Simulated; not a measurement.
## Single-point calculation of CrCl3

- system: CrCl3 (R-3, 8 atoms in the cell)
- method: DFT PBEsol, scalar-relativistic, plane waves, PAW, spin-polarised

The structure derives from a Materials Project entry. Figures and captions count atoms from 1; the log counts them from 0 in places.

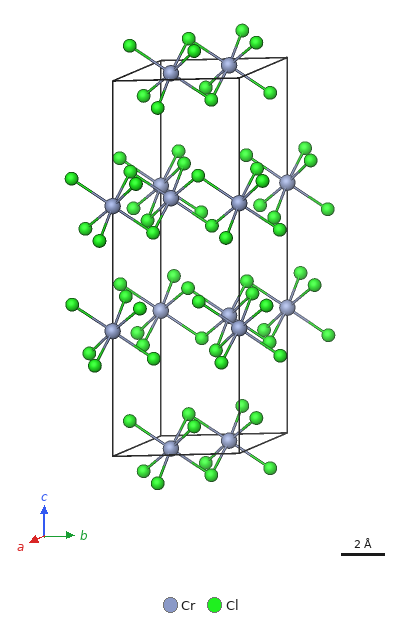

**Figure 1.** The structure as given in the input (ball-and-stick view of the cell 3 times as large as that of the calculation, set on its symmetry axes, seen slightly off an axis; bonded neighbours outside the cell are drawn too).

**The input**
```yaml
crystal:
  lattice:
    - [2.9980550308, 1.7309278791, 5.9617363935]
    - [-2.9980550308, 1.7309278791, 5.9617363935]
    - [0.0, -3.4618557582, 5.9617363935]
  atoms:
    - { symbol: Cr, position: [0.33346941, 0.33346941, 0.33346941], spin: 3.0 }
    - { symbol: Cr, position: [0.66653059, 0.66653059, 0.66653059], spin: 3.0 }
    - { symbol: Cl, position: [0.7189922, 0.07437532, 0.43065408] }
    - { symbol: Cl, position: [0.92562468, 0.56934592, 0.2810078] }
    - { symbol: Cl, position: [0.07437532, 0.43065408, 0.7189922] }
    - { symbol: Cl, position: [0.56934592, 0.2810078, 0.92562468] }
    - { symbol: Cl, position: [0.2810078, 0.92562468, 0.56934592] }
    - { symbol: Cl, position: [0.43065408, 0.7189922, 0.07437532] }
basis:
  ecutwfc: 420
kpoints:
  mp_grid: { grid: [6, 6, 6] }
hamiltonian:
  xc: pbesol
scf:
  occupations: { method: gaussian, width: 0.1 }
  lower_state_search: "off"
output:
  forces: true
  stress: true
  eigenvalues: true
  populations: true
magnetization:
  spin_polarized: true
```

Command:
```bash
dft run input.yaml --threads 2 --pin off --max-ram 5120MiB --backend cpu --events-out ev --progress --plain --runs-dir out
```

**Output**
```
Engine: dft, x86_64-unknown-linux-gnu
Pseudopotentials: kind: paw
Pseudopotential: Cr, paw, valence charge 14, recommended cutoff 420 eV (normal), Cr.paw
Pseudopotential: Cl, paw, valence charge 7, recommended cutoff 420 eV (normal), Cl.paw
Functional definition: PBEsol
  exchange = pbesol_x
  correlation = pbesol_c
Crystal: 8 atoms, lattice volume = 185.628 Å³
Basis set: ecut = 420 eV, 3601 PW (Γ), exchange–correlation on 96×96×96 points (8 copies of the dense FFT grid, shifted against one another)
Bands: 46, of which v1, the nominal top of the filled ones, is band 35 counted from 1 (34 counted from 0)
Symmetry: 6 space group operations
Space group: R-3 (ITA 148), of the structure as read, at distance tolerance 5.7e-5 Å
Magnetic group: BNS 148.17 (UNI 1247), of the structure as read, at distance tolerance 5.7e-5 Å
k-points: 40 of 216
Non-local potential: Cr, projectors of the file, l = 0: 3, l = 1: 2, l = 2: 3, l = 3: 1
Non-local potential: Cl, projectors of the file, l = 0: 2, l = 1: 2, l = 2: 2
PAW form: soft (Blöchl's): semilocal exchange-correlation on the pseudo side does not see the compensation charge
PAW frozen core: Cr, regenerated for the run's functional, and the local potential with it (the file was generated under x = pbe(κ = 0.804, μ = 0.2195149727645171), c = pbe(β = 0.06672455060314922))
PAW frozen core: Cl, regenerated for the run's functional, and the local potential with it (the file was generated under x = pbe(κ = 0.804, μ = 0.2195149727645171), c = pbe(β = 0.06672455060314922))
PAW one-centre angular grid: Cr, 590 points (default); XC on 64 Gauss nodes
PAW one-centre angular grid: Cl, 110 points (default); XC on 64 Gauss nodes
Initial density: superposition of atomic densities (chi_scale 0.1, normalization cell, long waves kept (reshape's long-wave potential 0.17 eV rms))
Starting moments: Σ|m| = 6 μB on 2 of 8 sites
Initial wavefunctions: pseudopotential atomic-orbital guess
Functional: x = pbesol(κ = 0.804, μ = 0.12345679012345678), c = pbesol(β = 0.046)
SCF iter   1: F=—  HF=-13077.046998 eV  |F-HF|=—  |Δ(HF+E_count)|=         —  Δρ=7.33e-2 (↑7.33e-2 ↓5.73e-2)  dr2=5.74e1  dr2_m=4.35e-1  M=5.937 μB ∫|m|=6.415 μB  β_m=0.30  ethr=3.10e-3  ⟨swp⟩=8.6  Hψ=16294  notcnv=0
preconditioner: auto → Resta (q_TF=auto, 2.319 Å⁻¹)  ε∞=6.2  [insulator: Δε(μ)=0.138 eV  Ē_g=8.768 eV  σ=0.100 eV  W_gap=0.67  n_scr=34 (ndim 8)  ℏωp=20.0 eV  f_vac=0.070  D(μ)=1.78/eV (n_scr^D=8)  ε∞_Penn≈6.2]
spin=Collinear: Resta preconditioning applied to the charge; magnetization (m = ρ↑ − ρ↓) channel mixes plain (no charge-response kernel on spin).
SCF iter   2: F=—  HF=-13072.963254 eV  |F-HF|=—  |Δ(HF+E_count)|=    4.08e0  Δρ=3.57e-2 (↑3.28e-2 ↓3.57e-2)  dr2=6.23e0  dr2_m=3.00e-1  M=6.000 μB ∫|m|=6.363 μB  β_m=0.30  ethr=3.10e-3  ⟨swp⟩=3.2  Hψ=8455  notcnv=0  defer=320
Mixer restart at iter 2: flushing history
spin-set hold released at iteration 2 (the charge has settled, or the pull on large starting moments outlasts its swing): the magnetisation degrees of freedom join the quasi-Newton model from the next iteration; the mixer history was flushed
SCF iter   3: F=—  HF=-13071.994133 eV  |F-HF|=—  |Δ(HF+E_count)|=   9.69e-1  Δρ=1.62e-2 (↑1.61e-2 ↓1.62e-2)  dr2=1.15e0  dr2_m=2.83e-1  M=6.000 μB ∫|m|=6.510 μB  β_m=0.36  ethr=3.10e-3  ⟨swp⟩=3.0  Hψ=7628  notcnv=0  defer=320
SCF iter   4: F=—  HF=-13072.004532 eV  |F-HF|=—  |Δ(HF+E_count)|=   1.04e-2  Δρ=1.10e-2 (↑1.04e-2 ↓1.10e-2)  dr2=4.60e-1  dr2_m=1.26e-1  M=6.000 μB ∫|m|=6.536 μB  β_m=0.68  ethr=1.65e-3  ⟨swp⟩=2.0  Hψ=4496  notcnv=0  defer=320
SCF iter   5: F=—  HF=-13072.051805 eV  |F-HF|=—  |Δ(HF+E_count)|=   4.73e-2  Δρ=1.23e-3 (↑1.19e-3 ↓1.23e-3)  dr2=1.57e-2  dr2_m=8.99e-5  M=6.000 μB ∫|m|=6.578 μB  β_m=0.79  ethr=6.57e-4  ⟨swp⟩=2.0  Hψ=5600  notcnv=0  defer=320
SCF iter   6: F=—  HF=-13072.056089 eV  |F-HF|=—  |Δ(HF+E_count)|=   4.28e-3  Δρ=6.07e-4 (↑6.07e-4 ↓4.95e-4)  dr2=5.35e-3  dr2_m=1.55e-5  M=6.000 μB ∫|m|=6.583 μB  β_m=0.90  ethr=2.24e-5  ⟨swp⟩=2.7  Hψ=5742  notcnv=0  defer=320
SCF iter   7: F=—  HF=-13072.058119 eV  |F-HF|=—  |Δ(HF+E_count)|=   2.03e-3  Δρ=1.81e-4 (↑1.81e-4 ↓1.47e-4)  dr2=3.03e-4  dr2_m=3.91e-6  M=6.000 μB ∫|m|=6.581 μB  β_m=0.95  ethr=7.64e-6  ⟨swp⟩=2.0  Hψ=5047  notcnv=0  defer=320
SCF iter   8: F=—  HF=-13072.058387 eV  |F-HF|=—  |Δ(HF+E_count)|=   2.67e-4  Δρ=7.67e-5 (↑7.67e-5 ↓3.49e-5)  dr2=2.90e-5  dr2_m=1.39e-6  M=6.000 μB ∫|m|=6.580 μB  β_m=0.97  ethr=4.33e-7  ⟨swp⟩=2.0  Hψ=5002  notcnv=0  defer=320
SCF iter   9: F=—  HF=-13072.058451 eV  |F-HF|=—  |Δ(HF+E_count)|=   6.44e-5  Δρ=2.34e-5 (↑2.34e-5 ↓1.27e-5)  dr2=3.43e-6  dr2_m=7.06e-8  M=6.000 μB ∫|m|=6.580 μB  β_m=0.99  ethr=4.15e-8  ⟨swp⟩=2.0  Hψ=5259  notcnv=0  defer=320
SCF iter  10: F=—  HF=-13072.058454 eV  |F-HF|=—  |Δ(HF+E_count)|=   3.35e-6  Δρ=7.84e-6 (↑7.84e-6 ↓4.19e-6)  dr2=3.17e-7  dr2_m=6.96e-9  M=6.000 μB ∫|m|=6.580 μB  β_m=0.99  ethr=4.89e-9  ⟨swp⟩=2.0  Hψ=5069  notcnv=0  defer=320
iter 11 met the thresholds in force, and the SCF goes on: an eigenvalue changes by 0.07 meV, over its tolerance of 0.06 meV (output.eigenvalues, Limitations)
SCF iter  11: F=-13072.058455 eV  HF=-13072.058455 eV  |F-HF|=1.72e-8  |Δ(HF+E_count)|=   1.58e-7  Δρ=1.42e-6 (↑1.42e-6 ↓1.16e-6)  dr2=2.05e-8  dr2_m=2.32e-10  M=6.000 μB ∫|m|=6.580 μB  β_m=1.00  ethr=1.43e-10  ⟨swp⟩=13.9  Hψ=15724  notcnv=0
iter 12 met the thresholds in force, and the SCF goes on: an eigenvalue changes by 0.11 meV, over its tolerance of 0.06 meV (output.eigenvalues, Limitations)
SCF iter  12: F=-13072.058455 eV  HF=-13072.058455 eV  |F-HF|=7.80e-10  |Δ(HF+E_count)|=   2.47e-8  Δρ=6.93e-7 (↑6.93e-7 ↓4.95e-7)  dr2=3.16e-9  dr2_m=2.52e-11  M=6.000 μB ∫|m|=6.580 μB  β_m=1.00  ethr=2.92e-11  ⟨swp⟩=1.3  Hψ=9590  notcnv=0
Mixer restart at iter 12: flushing history
SCF iter  13: F=-13072.058455 eV  HF=-13072.058455 eV  |F-HF|=6.26e-8  |Δ(HF+E_count)|=   1.12e-8  Δρ=3.13e-6 (↑3.13e-6 ↓1.85e-6)  dr2=6.37e-8  dr2_m=7.89e-10  M=6.000 μB ∫|m|=6.580 μB  ethr=4.51e-12  ⟨swp⟩=1.2  Hψ=10345  notcnv=0
SCF 1 converged in 13 iterations: F = -13072.058455 eV  dr2 = 6.37e-8
  greatest PAW one-centre occupation: 1.000 electrons in one spin orbital (limit 2), on the Cr atom at site 1 (counted from 0), in its partial waves of l = 0
```

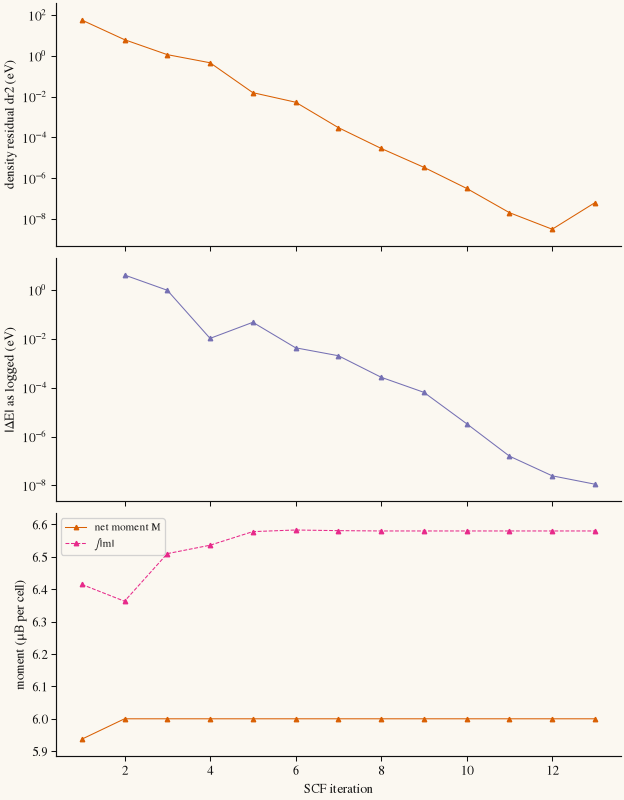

**Figure 2.** Convergence of the self-consistent field: density residual dr2, size of the energy change and magnetic moment against the SCF iteration. The residual comes down, with one marked jump up, by a factor of about 20, at step 13. The net moment stays at 6.0 μB per cell.

```
SCF converged after 13 iterations
an eigenvalue changed by more than its tolerance at an iteration that met the thresholds in force, so the SCF went on 2 times, its first undamped step at iteration 12: the last check found none over its tolerance
Magnetization: 6.0000 μB (38.0000 up, 32.0000 down)
Absolute magnetization: 6.5760 μB (∫|ρ↑−ρ↓|, with the PAW one-centre terms)
Spin contamination: 0.0868 ħ² per cell (⟨S²⟩ above its minimum at these occupations)
Per-site moments (μB) at R_I (Å): [(2.652322245116845, 0.9696803819300641), (2.6523222451168453, 0.9696803819300642), (-0.011752740516595443, 0.9696803819300641), (-0.011752740516595354, 0.9696803819300642), (-0.011752740516595363, 0.9696803819300641), (-0.011752740516595443, 0.9696803819300642), (-0.01175274051659568, 0.9696803819300645), (-0.011752740516595403, 0.9696803819300641)]
Free energy (F): -13072.058455 eV
Harris-Foulkes:  -13072.058455 eV  (|F-HF|=6.26e-8)
Internal energy: -13072.058455 eV  (E = F + TS)
E sigma→0 (E₀):  -13072.058455 eV
Fermi energy:    4.604954 eV
--- Per-component energies (eV) ---
  E_band       = -816.185983
  E_kinetic    = 1640.826350
  E_local      = -7051.364151  (includes V_loc(G=0)·N_el)
  E_nonlocal   = 338.810755
  E_hartree    = 2896.550340
  E_xc         = -907.032596
  E_vxc        = -1075.301483  (∫ρ·V_xc dr)
  E_paw        = -6187.073265  (= ΣΔE_a)
  E_vpaw       = -462.237914  (= ΣTr[D̂ρ^β])
  E_aug_tail   = 0.001307  (compensation charges beyond the density's cutoff)
  E_ewald      = -3803.567786
  E_core_change = 0.790592  (= ΣΔE_core)
  E_smearing   = -0.000000  (= −TS)
  E_closure    = 0.000000  (closes the sum)
  Σ components = -13072.058455   (vs F -13072.058455, Δ=0.00e0)
--- Forces (eV/Å), atoms counted from 1 ---
  atom   1  Cr     0.00000000     0.00000000    -0.01041357
  atom   2  Cr    -0.00000000    -0.00000000     0.01041357
  atom   3  Cl    -0.08443101    -0.15028536    -0.28084639
  atom   4  Cl     0.08793543    -0.14826208     0.28084639
  atom   5  Cl    -0.08793543     0.14826208    -0.28084639
  atom   6  Cl    -0.17236644    -0.00202328     0.28084639
  atom   7  Cl     0.08443101     0.15028536     0.28084639
  atom   8  Cl     0.17236644     0.00202328    -0.28084639
  max |Σ_I F_I| component: 5.55e-17 eV/Å
--- Stress (GPa, compression-positive) ---
       -2.006057      -0.000000       0.000000
        0.000000      -2.006057       0.000000
        0.000000      -0.000000      -1.725755
  P = ⅓ Tr σ = -1.9126 GPa (-19.126 kbar)
--- Band table (eV; the first three rows and the last of 80) ---
  k-point 0 ↑: bands = ["-68.5914", "-68.5897", "-40.0526", "-40.0526", "-40.0505", "-40.0462", "-40.0372", "-40.0372", "-11.7037", "-10.7241", "-10.5983", "-10.5983", "-10.5178", "-10.5178", "-1.3621", "-1.2823", "-0.5585", "-0.5585", "-0.5046", "-0.5046", "-0.0794", "0.0712", "0.0712", "0.6783", "0.7508", "0.7508", "1.4693", "2.0815", "2.0815", "2.4086", "2.4113", "2.4113", "3.0071", "3.3009", "3.3009", "3.3301", "3.5705", "3.5705", "5.5601", "5.5601", "5.7399", "5.7399", "9.4598", "10.7513", "11.6050", "12.4480"]
  k-point 1 ↑: bands = ["-68.5913", "-68.5898", "-40.0529", "-40.0518", "-40.0502", "-40.0465", "-40.0380", "-40.0369", "-11.6389", "-10.7073", "-10.6720", "-10.6120", "-10.5336", "-10.5223", "-1.3936", "-1.2091", "-0.5981", "-0.5765", "-0.5251", "-0.3688", "-0.0639", "0.0471", "0.0857", "0.7083", "0.9040", "0.9737", "1.4693", "1.8901", "1.9193", "2.0833", "2.3414", "2.4503", "3.0490", "3.2876", "3.3287", "3.4287", "3.5612", "3.6370", "5.5183", "5.5623", "5.6667", "5.7308", "9.8621", "11.1246", "11.4095", "11.9431"]
  k-point 2 ↑: bands = ["-68.5910", "-68.5900", "-40.0534", "-40.0499", "-40.0496", "-40.0471", "-40.0399", "-40.0364", "-11.4641", "-10.8647", "-10.6636", "-10.6330", "-10.5662", "-10.5469", "-1.4299", "-1.0154", "-0.6462", "-0.5938", "-0.4746", "-0.1808", "-0.1139", "0.1222", "0.2307", "0.6115", "1.0690", "1.2335", "1.3424", "1.4712", "1.8002", "1.9265", "2.3005", "2.3724", "3.0143", "3.2422", "3.3557", "3.5244", "3.5605", "3.7655", "5.4671", "5.5811", "5.6047", "5.6647", "10.7879", "10.9375", "11.2845", "11.8881"]
  k-point 39 ↓: bands = ["-65.6465", "-65.6445", "-37.1580", "-37.1580", "-37.1575", "-37.1517", "-37.1392", "-37.1392", "-11.5572", "-10.8581", "-10.6018", "-10.6018", "-10.5000", "-10.5000", "-1.1586", "-0.3507", "-0.2229", "-0.2229", "-0.1640", "-0.1640", "0.1140", "0.4823", "0.4823", "0.8555", "1.1343", "1.1343", "1.2555", "1.7452", "2.1651", "2.1651", "2.4584", "2.4584", "5.9789", "5.9789", "6.0157", "6.1463", "6.3145", "6.3145", "6.9172", "6.9172", "7.0751", "7.0751", "11.0686", "11.4289", "11.5600", "12.5058"]
--- Löwdin populations: 8 sites ---
  site symbol       q [e]    m [muB]
     0     Cr     13.0838     2.9436
     1     Cr     13.0838     2.9436
     2     Cl      7.2411     0.0008
     3     Cl      7.2411     0.0008
     4     Cl      7.2411     0.0008
     5     Cl      7.2411     0.0008
     6     Cl      7.2411     0.0008
     7     Cl      7.2411     0.0008
  spilling = 0.005515 (of n_electrons = 70.000000)
```

**File populations.tsv**
```
# site	symbol	l	j	q_up	q_dn
# orbitals = lowdin
# n_electrons = 70.000000
# spilling = 0.005515
0	Cr	0_3S	-	0.998113	0.998294
0	Cr	0_4S	-	0.251030	0.220908
0	Cr	1_3P	-	2.998723	2.999054
0	Cr	2_3D	-	3.765853	0.851823
1	Cr	0_3S	-	0.998113	0.998294
1	Cr	0_4S	-	0.251030	0.220908
1	Cr	1_3P	-	2.998723	2.999054
1	Cr	2_3D	-	3.765853	0.851823
2	Cl	0_3S	-	0.948496	0.946429
2	Cl	1_3P	-	2.672406	2.673722
3	Cl	0_3S	-	0.948496	0.946429
3	Cl	1_3P	-	2.672406	2.673722
4	Cl	0_3S	-	0.948496	0.946429
4	Cl	1_3P	-	2.672406	2.673722
5	Cl	0_3S	-	0.948496	0.946429
5	Cl	1_3P	-	2.672406	2.673722
6	Cl	0_3S	-	0.948496	0.946429
6	Cl	1_3P	-	2.672406	2.673722
7	Cl	0_3S	-	0.948496	0.946429
7	Cl	1_3P	-	2.672406	2.673722
```

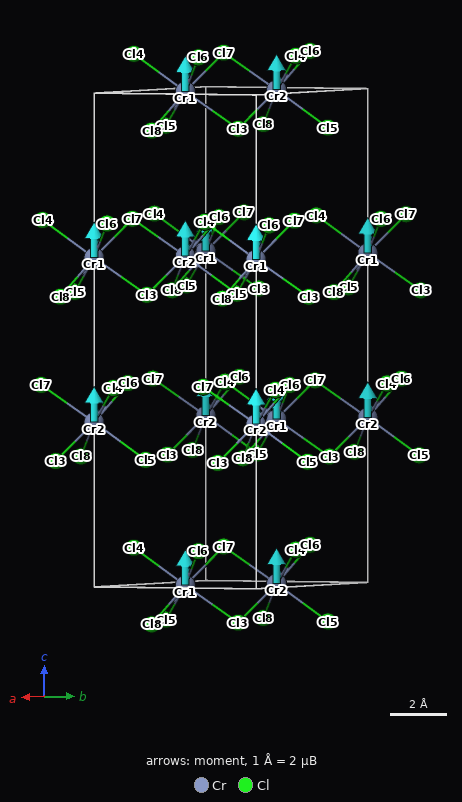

**Figure 3.** Magnetic moments of the sites as teal arrows (ball-and-stick view of the cell 3 times as large as that of the calculation, set on its symmetry axes, seen at an oblique angle; bonded neighbours outside the cell are drawn too; atoms are numbered from 1 in the order of the input); small moments hardly show. The run is collinear, so the axis drawn is arbitrary. Site moments: Cr1, Cr2 (2.65 μB). They are counted near the atoms and needn't add up to the moment of the cell.

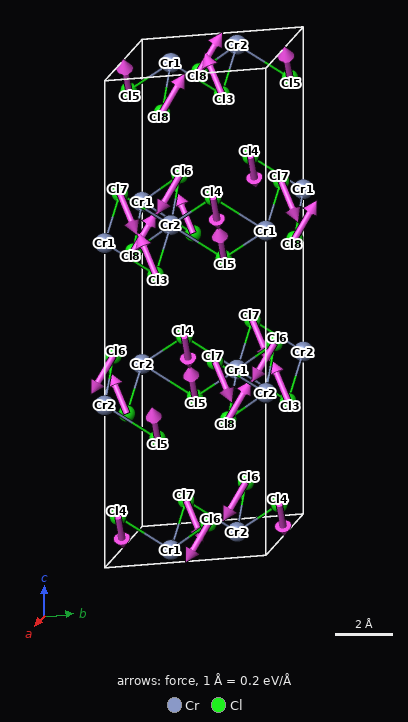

**Figure 4.** Forces on the atoms as pink arrows (ball-and-stick view of the cell 3 times as large as that of the calculation, set on its symmetry axes, seen slightly off an axis; atoms are numbered from 1 in the order of the input); the smallest are left out. The largest act on all 6 Cl atoms (0.33 eV/Å). The geometry is not a stationary point of this energy.

**Results in brief**

- outcome: converged
- space group (tolerance 0.01 Å): R-3 (148)
- electrons treated: 70
- free energy: −13072.0585 eV
- Fermi energy: 4.605 eV
- gap on the k-point mesh: 1.57 eV
- net moment of the cell: 6.00 μB
- integrated absolute moment: 6.58 μB
- pressure: −1.91 GPa
- largest force (length of the vector): 0.330 eV/Å
- hardware: 2 threads of AMD EPYC (Zen 3), 64 GiB of memory available, shared host
- wall time: 38 s (CPU time 75 s)
- peak memory: 0.84 GiB

Semilocal DFT without U tends to delocalise the d electrons of such compounds and to underestimate the gap.
